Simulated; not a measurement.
# Molecular dynamics, with input and output: GaSiH3SO2 (part 1 of 2)

GaSiH3SO2, computed with RKS revPBE-d4/def2-SVP.

The geometry comes from this level: PBE0-D4/def2-TZVP. Figures and captions count atoms from 1; the log counts them from 0 in places.

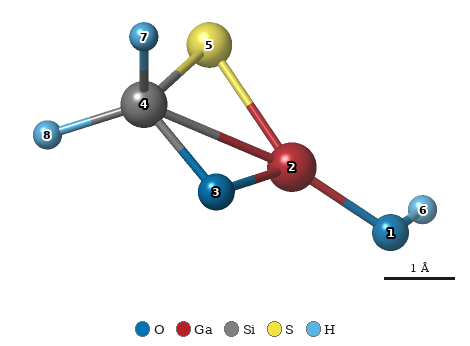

Figure 1. The starting structure (ball-and-stick view, seen at a tilt; atoms are numbered from 1 in the order of the input). Sticks mark near contacts. Bond lengths as drawn: Ga–O 1.76 to 1.82 Å, Ga–S 2.20 Å, Ga–Si 2.59 Å, H–O 0.96 Å, H–Si 1.48 Å, O–Si 1.65 Å and S–Si 2.18 Å.

Input file:
```yaml
crystal:
  periodic: [false, false, false]
  atoms:
    - {symbol: O, position_ang: [-1.549723, 2.239483, -0.485377]}
    - {symbol: Ga, position_ang: [-0.517023, 0.884133, -0.050131]}
    - {symbol: O, position_ang: [-0.330483, -0.644307, -1.020181]}
    - {symbol: Si, position_ang: [0.746405, -1.378698, -0.011344]}
    - {symbol: S, position_ang: [0.891754, 0.193570, 1.490027]}
    - {symbol: H, position_ang: [-1.528704, 2.967281, 0.140627]}
    - {symbol: H, position_ang: [2.062747, -1.628340, -0.646893]}
    - {symbol: H, position_ang: [0.225038, -2.633141, 0.583261]}
basis:
  gaussian: {orbitals: def2-SVP}
hamiltonian: {xc: {name: revPBE}, dispersion: d4}
md: {timestep: 0.5 fs, n_steps: 30, ensemble: nvt_nose_hoover, temperature: 700, initial_velocities: maxwell_boltzmann, seed: 922}
```

Run as:
```bash
dft run in.yaml --threads 4 --pin off --events-out ev --progress --plain --max-ram 10444MiB
```

The program's output:
```
Functional definition: revPBE
  name "revPBE"
  cite "Zhang & Yang, Phys. Rev. Lett. 80, 890 (1998) doi:10.1103/PhysRevLett.80.890"
  cite "Perdew, Burke & Ernzerhof, Phys. Rev. Lett. 77, 3865 (1996) doi:10.1103/PhysRevLett.77.3865"
  parameter kappa = 1.245
  parameter beta = 0.06672455060314922
  exchange = pbe_x(kappa = kappa, mu = beta*pi^2/3)
  correlation = pbe_c(beta = beta)
1216 factors; their error is unknown
mean field evaluation 1: about -75200.1295 eV, gradient 8.6e1 eV
mean field evaluation 2: about -75089.3546 eV, gradient 2.3e2 eV
mean field evaluation 4: about -75211.2841 eV, gradient 2.6e1 eV
mean field evaluation 8: about -75213.0478 eV, gradient 2.5e-1 eV
mean field evaluation 16: about -75212.9743 eV, gradient 4.6e-4 eV
mean field -75212.97432433 eV, -2764.0258252342 hartree, gradient 8.3e-5 eV, S^2 0.000000; 0 other end points of the search recorded, 0 dependent functions left out
the calculation of the forces begins
reference -75212.97437278 eV, -2764.0258270145 hartree; 40, 40 occupied and 71, 71 virtual orbitals, 1216 factors
md step     0: t =     0.00 fs  T =   700.0 K  F+E_penalty+E_count = -75213.59581865 eV  E_kin = 0.542892 eV  conserved = -75213.05292665 eV  (28 SCF iters)
these checks for a lower state are left out or cut short: starts, cluster_reference, orbital_swaps, neighbouring_geometries, increment
1216 factors; their error is unknown
mean field -75212.96709978 eV, -2764.0255597369 hartree, gradient 5.9e-6 eV, S^2 0.000000; 0 other end points of the search recorded, 0 dependent functions left out
the calculation of the forces begins
reference -75212.96714832 eV, -2764.0255615206 hartree; 40, 40 occupied and 71, 71 virtual orbitals, 1216 factors
md step     1: t =     0.50 fs  T =   691.3 K  F+E_penalty+E_count = -75213.58914031 eV  E_kin = 0.536162 eV  conserved = -75213.05297806 eV  (31 SCF iters, 3 dispersion substeps)
[... from here on the SCF iterations and repeated set-up lines of each step are left out, up to the last step ...]
md step     2: t =     1.00 fs  T =   663.8 K  F+E_penalty+E_count = -75213.56746391 eV  E_kin = 0.514821 eV  conserved = -75213.05264364 eV  (30 SCF iters, 3 dispersion substeps)
md step     3: t =     1.50 fs  T =   623.4 K  F+E_penalty+E_count = -75213.53558310 eV  E_kin = 0.483452 eV  conserved = -75213.05213309 eV  (29 SCF iters, 3 dispersion substeps)
md step     4: t =     2.00 fs  T =   579.7 K  F+E_penalty+E_count = -75213.50126609 eV  E_kin = 0.449624 eV  conserved = -75213.05164826 eV  (30 SCF iters, 3 dispersion substeps)
md step     5: t =     2.50 fs  T =   542.5 K  F+E_penalty+E_count = -75213.47206897 eV  E_kin = 0.420759 eV  conserved = -75213.05132406 eV  (30 SCF iters, 3 dispersion substeps)
md step     6: t =     3.00 fs  T =   518.2 K  F+E_penalty+E_count = -75213.45311614 eV  E_kin = 0.401916 eV  conserved = -75213.05122610 eV  (30 SCF iters, 3 dispersion substeps)
md step     7: t =     3.50 fs  T =   508.9 K  F+E_penalty+E_count = -75213.44597115 eV  E_kin = 0.394647 eV  conserved = -75213.05136673 eV  (30 SCF iters, 3 dispersion substeps)
md step     8: t =     4.00 fs  T =   511.6 K  F+E_penalty+E_count = -75213.44841152 eV  E_kin = 0.396765 eV  conserved = -75213.05171056 eV  (29 SCF iters, 3 dispersion substeps)
md step     9: t =     4.50 fs  T =   519.6 K  F+E_penalty+E_count = -75213.45503876 eV  E_kin = 0.402965 eV  conserved = -75213.05216533 eV  (30 SCF iters, 3 dispersion substeps)
md step    10: t =     5.00 fs  T =   524.0 K  F+E_penalty+E_count = -75213.45884578 eV  E_kin = 0.406402 eV  conserved = -75213.05256843 eV  (30 SCF iters, 3 dispersion substeps)
md step    11: t =     5.50 fs  T =   517.4 K  F+E_penalty+E_count = -75213.45383972 eV  E_kin = 0.401292 eV  conserved = -75213.05271077 eV  (30 SCF iters, 3 dispersion substeps)
md step    12: t =     6.00 fs  T =   497.7 K  F+E_penalty+E_count = -75213.43822711 eV  E_kin = 0.385990 eV  conserved = -75213.05244232 eV  (29 SCF iters, 3 dispersion substeps)
md step    13: t =     6.50 fs  T =   470.5 K  F+E_penalty+E_count = -75213.41649473 eV  E_kin = 0.364907 eV  conserved = -75213.05183870 eV  (29 SCF iters, 3 dispersion substeps)
md step    14: t =     7.00 fs  T =   447.5 K  F+E_penalty+E_count = -75213.39799772 eV  E_kin = 0.347030 eV  conserved = -75213.05126736 eV  (30 SCF iters, 3 dispersion substeps)
md step    15: t =     7.50 fs  T =   439.1 K  F+E_penalty+E_count = -75213.39138034 eV  E_kin = 0.340583 eV  conserved = -75213.05115131 eV  (30 SCF iters, 3 dispersion substeps)
md step    16: t =     8.00 fs  T =   447.7 K  F+E_penalty+E_count = -75213.39837456 eV  E_kin = 0.347204 eV  conserved = -75213.05158416 eV  (30 SCF iters, 3 dispersion substeps)
md step    17: t =     8.50 fs  T =   465.1 K  F+E_penalty+E_count = -75213.41245431 eV  E_kin = 0.360702 eV  conserved = -75213.05223398 eV  (29 SCF iters, 3 dispersion substeps)
md step    18: t =     9.00 fs  T =   479.0 K  F+E_penalty+E_count = -75213.42363841 eV  E_kin = 0.371527 eV  conserved = -75213.05267011 eV  (28 SCF iters, 3 dispersion substeps)
md step    19: t =     9.50 fs  T =   480.8 K  F+E_penalty+E_count = -75213.42491092 eV  E_kin = 0.372855 eV  conserved = -75213.05269847 eV  (29 SCF iters, 3 dispersion substeps)
md step    20: t =    10.00 fs  T =   469.0 K  F+E_penalty+E_count = -75213.41538724 eV  E_kin = 0.363724 eV  conserved = -75213.05239465 eV  (30 SCF iters, 3 dispersion substeps)
md step    21: t =    10.50 fs  T =   449.1 K  F+E_penalty+E_count = -75213.39942363 eV  E_kin = 0.348295 eV  conserved = -75213.05195263 eV  (29 SCF iters, 3 dispersion substeps)
md step    22: t =    11.00 fs  T =   429.5 K  F+E_penalty+E_count = -75213.38374273 eV  E_kin = 0.333111 eV  conserved = -75213.05154994 eV  (29 SCF iters, 3 dispersion substeps)
md step    23: t =    11.50 fs  T =   418.2 K  F+E_penalty+E_count = -75213.37462706 eV  E_kin = 0.324343 eV  conserved = -75213.05129953 eV  (30 SCF iters, 3 dispersion substeps)
md step    24: t =    12.00 fs  T =   420.2 K  F+E_penalty+E_count = -75213.37603167 eV  E_kin = 0.325893 eV  conserved = -75213.05125689 eV  (31 SCF iters, 3 dispersion substeps)
md step    25: t =    12.50 fs  T =   436.4 K  F+E_penalty+E_count = -75213.38862590 eV  E_kin = 0.338421 eV  conserved = -75213.05143482 eV  (29 SCF iters, 3 dispersion substeps)
md step    26: t =    13.00 fs  T =   463.1 K  F+E_penalty+E_count = -75213.40958259 eV  E_kin = 0.359132 eV  conserved = -75213.05180364 eV  (30 SCF iters, 3 dispersion substeps)
md step    27: t =    13.50 fs  T =   492.9 K  F+E_penalty+E_count = -75213.43310055 eV  E_kin = 0.382312 eV  conserved = -75213.05228013 eV  (30 SCF iters, 3 dispersion substeps)
md step    28: t =    14.00 fs  T =   516.7 K  F+E_penalty+E_count = -75213.45183371 eV  E_kin = 0.400767 eV  conserved = -75213.05271013 eV  (30 SCF iters, 3 dispersion substeps)
md step    29: t =    14.50 fs  T =   526.5 K  F+E_penalty+E_count = -75213.45938082 eV  E_kin = 0.408297 eV  conserved = -75213.05288930 eV  (30 SCF iters, 3 dispersion substeps)
these checks for a lower state are left out or cut short: starts, cluster_reference, orbital_swaps, neighbouring_geometries, increment
1216 factors; their error is unknown
mean field -75212.83414662 eV, -2764.0206737982 hartree, gradient 2.1e-5 eV, S^2 0.000000; 0 other end points of the search recorded, 0 dependent functions left out
the calculation of the forces begins
reference -75212.83419513 eV, -2764.0206755810 hartree; 40, 40 occupied and 71, 71 virtual orbitals, 1216 factors
1216 factors; their error is unknown
mean field evaluation 256: about -75212.9074 eV, gradient 1.5e0 eV
mean field -75212.83414662 eV, -2764.0206737982 hartree, gradient 2.1e-5 eV, S^2 0.000000; 1 other end points of the search recorded, 0 dependent functions left out
the calculation of the forces begins
reference -75212.83419513 eV, -2764.0206755810 hartree; 40, 40 occupied and 71, 71 virtual orbitals, 1216 factors
md step    30: t =    15.00 fs  T =   519.3 K  F+E_penalty+E_count = -75213.45340595 eV  E_kin = 0.402716 eV  conserved = -75213.05266231 eV  (30 SCF iters, 3 dispersion substeps)
```

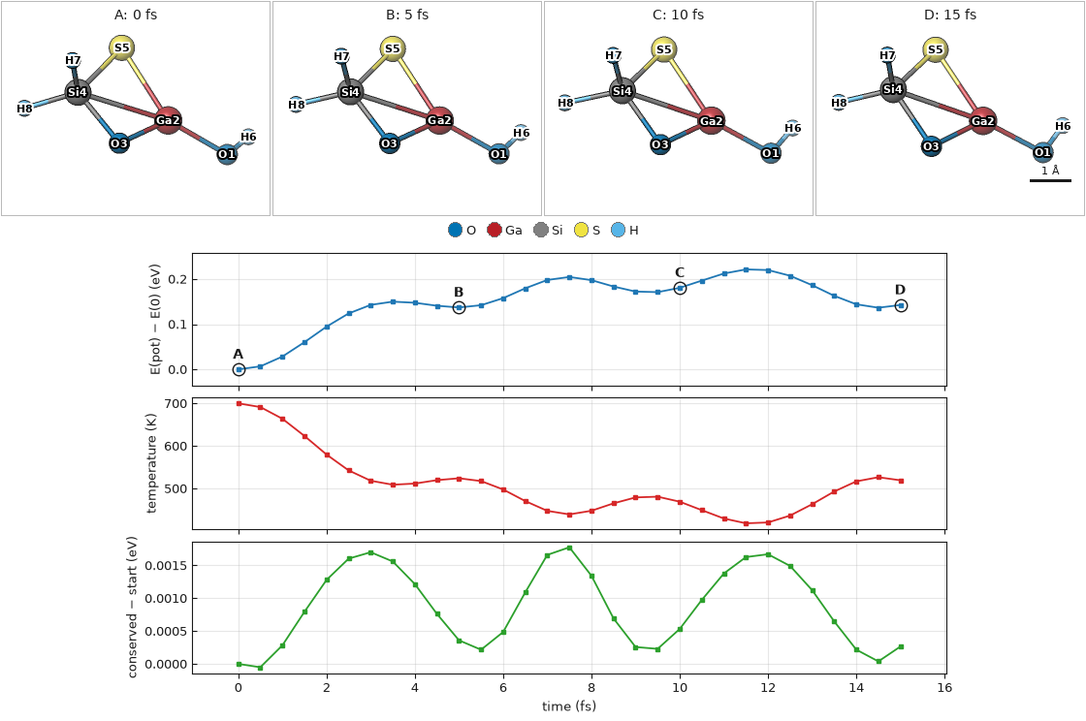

Figure 2. Frames of the molecular dynamics (ball-and-stick, seen at a tilt) above the curves, on which the letters mark them. The trajectory kept here has 31 frames over 15 fs. The temperature starts at 700 K, ranges from 418 to 700 K and averages 466 K over the second half. The potential energy ends 0.142 eV above its first value. The conserved quantity stays within 0.0018 eV. After an unweighted best fit of the last frame on the first, the root-mean-square displacement is 0.13 Å.

```
Total energy: -75213.45345446 eV, -2764.0434329416 hartree
Atom 0 at    -1.586978     2.310676    -0.341647 Å, force     0.088125    -1.139072    -0.652066 eV/Å
Atom 1 at    -0.499003     0.879044    -0.102772 Å, force    -1.001192     0.557476    -0.430580 eV/Å
Atom 2 at    -0.396062    -0.720831    -1.034054 Å, force     0.482431     0.127187     0.175197 eV/Å
Atom 3 at     0.789889    -1.338505     0.048144 Å, force    -0.558839    -1.566577    -0.986856 eV/Å
Atom 4 at     0.851740     0.168201     1.476540 Å, force     0.519092     1.422786     1.692350 eV/Å
Atom 5 at    -1.265473     3.003096     0.236082 Å, force     0.236913     0.851778     0.647162 eV/Å
Atom 6 at     2.137367    -1.573995    -0.506850 Å, force     0.350567    -0.008725    -0.424047 eV/Å
Atom 7 at     0.334042    -2.599677     0.699299 Å, force    -0.117097    -0.244853    -0.021160 eV/Å
Dipole moment:     0.136291     0.320964     0.149232 e Å
```

Trajectory as extended XYZ (Å, eV, eV/Å), 31 frames, from step=0 to step=30:
```
8
Properties=species:S:1:pos:R:3:forces:R:3 step=0 time_fs=0.0 energy=-75213.59582 temperature=700.0
O    -1.5497    2.2395   -0.4854   -0.4751  -0.0179  -0.7244
Ga   -0.5170    0.8841   -0.0501   -0.0112   0.2815   0.2132
O    -0.3305   -0.6443   -1.0202   -0.8643   0.0493  -1.2509
Si    0.7464   -1.3787   -0.0113    0.7287  -0.7177   0.5024
S     0.8918    0.1936    1.4900    0.3710   0.2130   0.7282
H    -1.5287    2.9673    0.1406    0.0425   0.5641   0.5243
H     2.0627   -1.6283   -0.6469    0.3154  -0.0707  -0.1378
H     0.2250   -2.6331    0.5833   -0.1069  -0.3016   0.1450
8
Properties=species:S:1:pos:R:3:forces:R:3 step=1 time_fs=0.5 energy=-75213.58914 temperature=691.3
O    -1.5505    2.2405   -0.4808   -0.4653   0.5834  -0.2252
Ga   -0.5162    0.8836   -0.0519   -0.0381   0.3343   0.2264
O    -0.3306   -0.6473   -1.0174   -0.9356   0.0873  -1.3509
Si    0.7459   -1.3750   -0.0097    1.0200  -0.7601   0.4342
S     0.8899    0.1918    1.4881    0.3909   0.2761   0.7947
H    -1.5198    2.9821    0.1528    0.0362  -0.0563   0.0124
H     2.0733   -1.6334   -0.6381    0.1809  -0.0206  -0.1023
H     0.2372   -2.6240    0.5847   -0.1890  -0.4440   0.2108
8
Properties=species:S:1:pos:R:3:forces:R:3 step=2 time_fs=1.0 energy=-75213.56746 temperature=663.8
O    -1.5514    2.2416   -0.4762   -0.4416   1.1199   0.2167
Ga   -0.5154    0.8831   -0.0537   -0.0666   0.3872   0.2370
O    -0.3308   -0.6503   -1.0148   -1.0013   0.1224  -1.4434
Si    0.7455   -1.3713   -0.0081    1.3010  -0.8144   0.3672
S     0.8880    0.1901    1.4863    0.4103   0.3397   0.8611
H    -1.5108    2.9969    0.1651    0.0178  -0.6142  -0.4409
H     2.0844   -1.6385   -0.6295    0.0430   0.0305  -0.0670
H     0.2489   -2.6159    0.5867   -0.2627  -0.5712   0.2694
8
Properties=species:S:1:pos:R:3:forces:R:3 step=3 time_fs=1.5 energy=-75213.53558 temperature=623.4
O    -1.5524    2.2429   -0.4716   -0.4069   1.5407   0.5641
Ga   -0.5146    0.8826   -0.0555   -0.0977   0.4405   0.2436
O    -0.3311   -0.6533   -1.0125   -1.0604   0.1545  -1.5270
Si    0.7452   -1.3677   -0.0064    1.5609  -0.8869   0.3075
S     0.8862    0.1884    1.4846    0.4290   0.4040   0.9270
H    -1.5017    3.0101    0.1762   -0.0082  -1.0595  -0.7971
H     2.0955   -1.6435   -0.6211   -0.0920   0.0811  -0.0345
H     0.2600   -2.6091    0.5893   -0.3245  -0.6744   0.3165
8
Properties=species:S:1:pos:R:3:forces:R:3 step=4 time_fs=2.0 energy=-75213.50127 temperature=579.7
O    -1.5534    2.2444   -0.4670   -0.3650   1.8247   0.8041
Ga   -0.5138    0.8821   -0.0573   -0.1327   0.4941   0.2450
O    -0.3317   -0.6562   -1.0104   -1.1121   0.1834  -1.6006
Si    0.7451   -1.3642   -0.0047    1.7908  -0.9832   0.2597
S     0.8844    0.1867    1.4829    0.4468   0.4688   0.9923
H    -1.4927    3.0209    0.1855   -0.0368  -1.3716  -1.0422
H     2.1064   -1.6483   -0.6128   -0.2190   0.1298  -0.0067
H     0.2703   -2.6040    0.5927   -0.3720  -0.7460   0.3483
8
Properties=species:S:1:pos:R:3:forces:R:3 step=5 time_fs=2.5 energy=-75213.47207 temperature=542.5
O    -1.5544    2.2462   -0.4622   -0.3195   1.9672   0.9365
Ga   -0.5130    0.8817   -0.0590   -0.1720   0.5477   0.2405
O    -0.3324   -0.6591   -1.0085   -1.1553   0.2090  -1.6628
Si    0.7451   -1.3608   -0.0030    1.9839  -1.1069   0.2272
S     0.8826    0.1851    1.4813    0.4636   0.5340   1.0568
H    -1.4838    3.0283    0.1923   -0.0638  -1.5461  -1.1752
H     2.1168   -1.6528   -0.6045   -0.3336   0.1754   0.0150
H     0.2797   -2.6006    0.5969   -0.4033  -0.7803   0.3620
8
Properties=species:S:1:pos:R:3:forces:R:3 step=6 time_fs=3.0 energy=-75213.45312 temperature=518.2
O    -1.5556    2.2483   -0.4572   -0.2742   1.9693   0.9643
Ga   -0.5122    0.8812   -0.0608   -0.2159   0.6010   0.2298
O    -0.3332   -0.6620   -1.0069   -1.1892   0.2311  -1.7129
Si    0.7452   -1.3574   -0.0012    2.1358  -1.2591   0.2116
S     0.8809    0.1835    1.4797    0.4793   0.5994   1.1202
H    -1.4750    3.0320    0.1962   -0.0849  -1.5839  -1.1990
H     2.1264   -1.6569   -0.5961   -0.4328   0.2168   0.0299
H     0.2882   -2.5992    0.6020   -0.4181  -0.7745   0.3561
8
Properties=species:S:1:pos:R:3:forces:R:3 step=7 time_fs=3.5 energy=-75213.44597 temperature=508.9
O    -1.5567    2.2507   -0.4522   -0.2337   1.8319   0.8891
Ga   -0.5114    0.8808   -0.0625   -0.2643   0.6533   0.2128
O    -0.3343   -0.6649   -1.0055   -1.2129   0.2495  -1.7499
Si    0.7456   -1.3542    0.0006    2.2441  -1.4380   0.2126
S     0.8792    0.1819    1.4783    0.4938   0.6648   1.1824
H    -1.4664    3.0320    0.1973   -0.0956  -1.4858  -1.1151
H     2.1349   -1.6604   -0.5877   -0.5144   0.2533   0.0374
H     0.2956   -2.5995    0.6080   -0.4171  -0.7291   0.3306
8
Properties=species:S:1:pos:R:3:forces:R:3 step=8 time_fs=4.0 energy=-75213.44841 temperature=511.6
O    -1.5579    2.2533   -0.4470   -0.2037   1.5546   0.7102
Ga   -0.5106    0.8804   -0.0643   -0.3166   0.7039   0.1903
O    -0.3355   -0.6677   -1.0044   -1.2257   0.2641  -1.7731
Si    0.7461   -1.3511    0.0024    2.3086  -1.6386   0.2282
S     0.8776    0.1804    1.4769    0.5071   0.7299   1.2431
H    -1.4580    3.0284    0.1957   -0.0907  -1.2505  -0.9234
H     2.1422   -1.6634   -0.5792   -0.5769   0.2842   0.0375
H     0.3021   -2.6017    0.6147   -0.4022  -0.6476   0.2873
```

Timing: the run behind this (8 atoms in its input) took 36 s (wall time) on 4 threads of Arm Neoverse V2. The host was shared, so the time is rough. The program was a development build.
